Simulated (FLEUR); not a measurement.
**Ru: 5 runs along one coordinate**

System: Ru (P6₃/mmc, 2 atoms in the cell).
Method: Kohn-Sham DFT of a periodic cell, revPBE, all-electron, no spin polarisation (FLEUR MaX-R8.1 (later development tree)).

The 5 runs differ only in the geometry, by an even scaling of the cell at fixed fractional positions. The structure derives from an entry of the Crystallography Open Database.

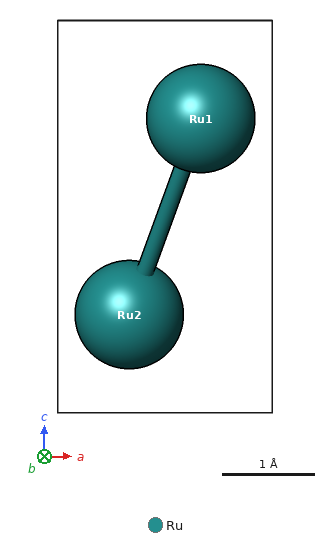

Figure 1. The structure of run 3 (ball-and-stick view of the cell of the calculation, along the b axis; atoms are numbered from 1 in the order of the input).

### Input of run 3
```
<?xml version="1.0" encoding="UTF-8" standalone="no"?>
<fleurInput fleurInputVersion="0.39">
   <comment>
      Ru                                                                                                  
   </comment>
   <calculationSetup>
      <cutoffs Kmax="4.36" Gmax="13.5" GmaxXC="13.5" numbands="0"/>
      <scfLoop itmax="60" minDistance="0.00001" maxIterBroyd="15" imix="Anderson" alpha="0.05" precondParam="0.0" spinf="2.0" sdNocoIR="T"/>
      <coreElectrons ctail="T" frcor="F" kcrel="0" coretail_lmax="0"/>
      <xcFunctional name="rpbe" relativisticCorrections="F"/>
      <magnetism jspins="1"/>
      <soc l_soc="F" theta="0.0" phi="0.0" spav="F"/>
      <expertModes spex="0" secvar="F"/>
      <geometryOptimization l_f="F" forcealpha="1.0" forcemix="BFGS" epsdisp="0.00001" epsforce="0.00001"/>
      <ldaU l_linMix="F" mixParam="0.05" spinf="1.0"/>
   </calculationSetup>
   <cell>
      <bzIntegration valenceElectrons="32.0" mode="hist" fermiSmearingEnergy="0.00183747">
         <kPointListSelection listName="default-1"/>
         <!-- k-points included here -->
         <xi:include xmlns:xi="http://www.w3.org/2001/XInclude" href="kpts.xml"> </xi:include>
      </bzIntegration>
      <!-- symmetry operations included here -->
      <xi:include xmlns:xi="http://www.w3.org/2001/XInclude" href="sym.xml"> </xi:include>
      <bulkLattice scale="1.0000000000">
         <bravaisMatrix>
            <row-1>    5.1132209479426800     0.0000000000000000     0.0000000000000000</row-1>
            <row-2>   -2.5566104739713400     4.4281792361568231     0.0000000000000000</row-2>
            <row-3>    0.0000000000000000     0.0000000000000000     8.0916182929247409</row-3>
         </bravaisMatrix>
      </bulkLattice>
   </cell>
   <atomSpecies>
      <species name="Ruthenium (Ru)" element="Ru" atomicNumber="44">
         <mtSphere radius="2.25" gridPoints="767" logIncrement="0.017"/>
         <atomicCutoffs lmax="9" lnonsphr="7"/>
         <electronConfig flipSpins="F">
            <coreConfig>(1s1/2) (2s1/2) (2p1/2) (2p3/2) (3s1/2) (3p1/2) (3p3/2) (3d3/2) (3d5/2)</coreConfig>
            <valenceConfig>(4s1/2) (4p1/2) (4p3/2) (5s1/2) (4d3/2) (4d5/2)</valenceConfig>
            <stateOccupation state="(5s1/2)" spinUp="0.500000" spinDown="0.500000"/>
            <stateOccupation state="(4d3/2)" spinUp="1.400000" spinDown="1.400000"/>
            <stateOccupation state="(4d5/2)" spinUp="2.100000" spinDown="2.100000"/>
         </electronConfig>
         <energyParameters s="5" p="5" d="4" f="4"/>
         <lo type="SCLO" l="0" n="4" eDeriv="0"/>
         <lo type="SCLO" l="1" n="4" eDeriv="0"/>
         <lo type="SCLO" l="1" n="4" eDeriv="1"/>
         <lo type="SCLO" l="2" n="4" eDeriv="2"/>
         <lo type="SCLO" l="3" n="4" eDeriv="2"/>
      </species>
   </atomSpecies>
   <atomGroups>
      <atomGroup species="Ruthenium (Ru)">
         <relPos label="                   1">-1.000/3.000 1.000/3.000 -1.000/4.000</relPos>
         <relPos label="                   2">1.000/3.000 -1.000/3.000 1.000/4.000</relPos>
         <force calculate="T" relaxXYZ="TTT"/>
      </atomGroup>
   </atomGroups>
   <output dos="F" band="F" slice="F">
      <checks vchk="F" cdinf="F"/>
      <bandDOS minEnergy="-.5*Htr" maxEnergy="0.5*Htr" sigma="0.015" storeEVData="T"/>
      <vacuumDOS vacdos="F" integ="F" star="F" nstars="0" locx1="0.0" locy1="0.0" locx2="0.0" locy2="0.0" nstm="0" tworkf="0.0"/>
      <unfoldingBand unfoldBand="F" supercellX="1" supercellY="1" supercellZ="1"/>
      <plotting iplot="0" polar="F">
         <plot TwoD="T" vec1="  1.0  0.0  0.0" vec2="  0.0  1.0  0.0" vec3="  0.0  0.0  1.0" zero="  0.0  0.0  0.0" file="plot"/>
      </plotting>
      <chargeDensitySlicing numkpt="0" minEigenval="0.0" maxEigenval="0.0" nnne="0" pallst="F"/>
      <specialOutput eonly="F"/>
      <moessbauerParams electricFieldGradient="T" isomerShift="T" coreHyperfine="T" valenceHyperfine="T"/>
      <magneticCircularDichroism mcd="F" energyLo="-10.0" energyUp="0.0"/>
   </output>
  <!-- We include the file relax.xml here to enable relaxations (see documentation) -->
  <xi:include xmlns:xi="http://www.w3.org/2001/XInclude" href="relax.xml"> <xi:fallback/> </xi:include>
</fleurInput>
```

Command:
```bash
inpgen -f crystal.txt -profile fastHighL; fleur_MPI
```

Lattice vectors (Å) and fractional positions of run 3:
```
   2.705800    0.000000    0.000000
  -1.352900    2.343292    0.000000
   0.000000    0.000000    4.281900
Ru  0.666667  0.333333  0.750000
Ru  0.333333  0.666667  0.250000
```

Run 4 has the same physical settings and fractional positions; its lattice vectors (Å) are:
```
   2.741407    0.000000    0.000000
  -1.370703    2.374128    0.000000
   0.000000    0.000000    4.338247
```

### Results, with one run withheld

```tsv
run	volume per atom (Å³)	free energy per atom, from the lowest run given (meV)
1	12.760	96.86
2	13.032	50.72
3	13.575	0.00
4	14.118	?
5	14.389	6.95
```

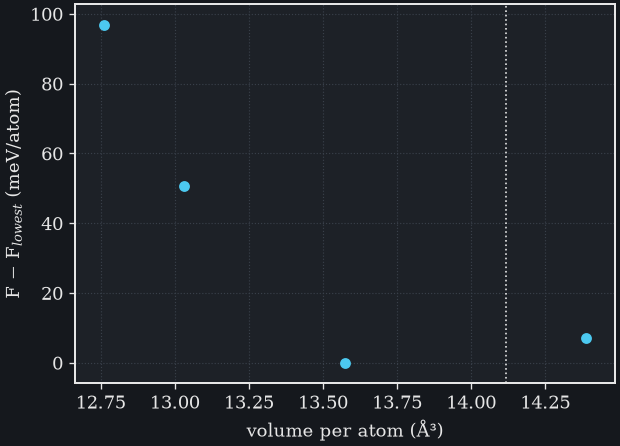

Figure 2. Free energy per atom of the runs given; the dotted line marks run 4.

Estimate the energy of run 4 from the others.

A quadratic polynomial in V^(−2/3) (the Birch–Murnaghan form), fitted to the 4 runs given, misses them by at most 0.17 meV per atom. With x = V^(−2/3) − 0.17712 Å⁻², it reads F = 9.7182 + 8447.3 x + 1.0029e+06 x² (meV per atom). At run 4 it gives −5.12 meV per atom, and the run itself gives −4.83. The fit has its minimum at 13.908 Å³ per atom, where V d²F/dV² gives 307 GPa. Cell shape and fractional positions are held, so this is the stiffness under even scaling; the relaxed bulk modulus wasn't computed.

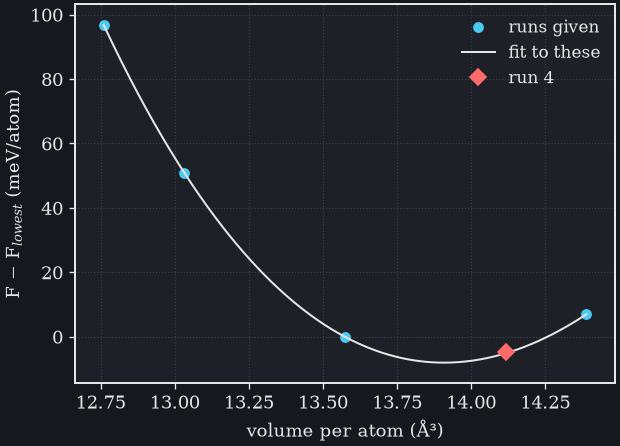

Figure 3. The fit and the withheld run.

### Output (run 4)
```
Welcome to FLEUR        (www.flapw.de)
      MaX-Release 8.1          (www.max-centre.eu)

 ========== k-point set info ==========
 Selected k-point list: default-1
 k-point list type: mesh
 11 x 11 x 6
 Number of k points: 64

 ------------Calculation Setup---------------------------
 Number of MPI-tasks      :            1
 Number of PE/node        :            1
 Number of OMP-threads    :            1
 Most efficient MPI parallelization for:
           1           2           4           8          16          32          64
 Additional eigenvalue parallelization possible
 Number of basis functions:          352
 Approximate size of matrices (H+S) per k-point:         0.002 GB
 --------------------------------------------------------

 Iteration:     1   Distance:      19.16355364 me/bohr^3

 Iteration:     2   Distance:      16.99920396 me/bohr^3

 Iteration:     3   Distance:       5.56229179 me/bohr^3

 Iteration:     4   Distance:       3.09220014 me/bohr^3

 Iteration:     5   Distance:       1.16900168 me/bohr^3

 Iteration:     6   Distance:       1.32382651 me/bohr^3

 Iteration:     7   Distance:       0.10236212 me/bohr^3

 Iteration:     8   Distance:       0.02188412 me/bohr^3

 Iteration:     9   Distance:       0.01453219 me/bohr^3

 Iteration:    10   Distance:       0.00154107 me/bohr^3

 Iteration:    11   Distance:       0.00276892 me/bohr^3

 Iteration:    12   Distance:       0.00055669 me/bohr^3

 Iteration:    13   Distance:       0.00002785 me/bohr^3

 Iteration:    14   Distance:       0.00002117 me/bohr^3

 Iteration:    15   Distance:       0.00000264 me/bohr^3

 ********************************************************************
 Run finished successfully
 Stop message:
   all done
 ********************************************************************
```

Cost: 5 timed runs behind this (revPBE equation of state; inputs of 2 atoms) took 27 to 31 s of wall time each (median 28 s), on one thread of Arm Neoverse V1. The hosts were shared with other jobs.
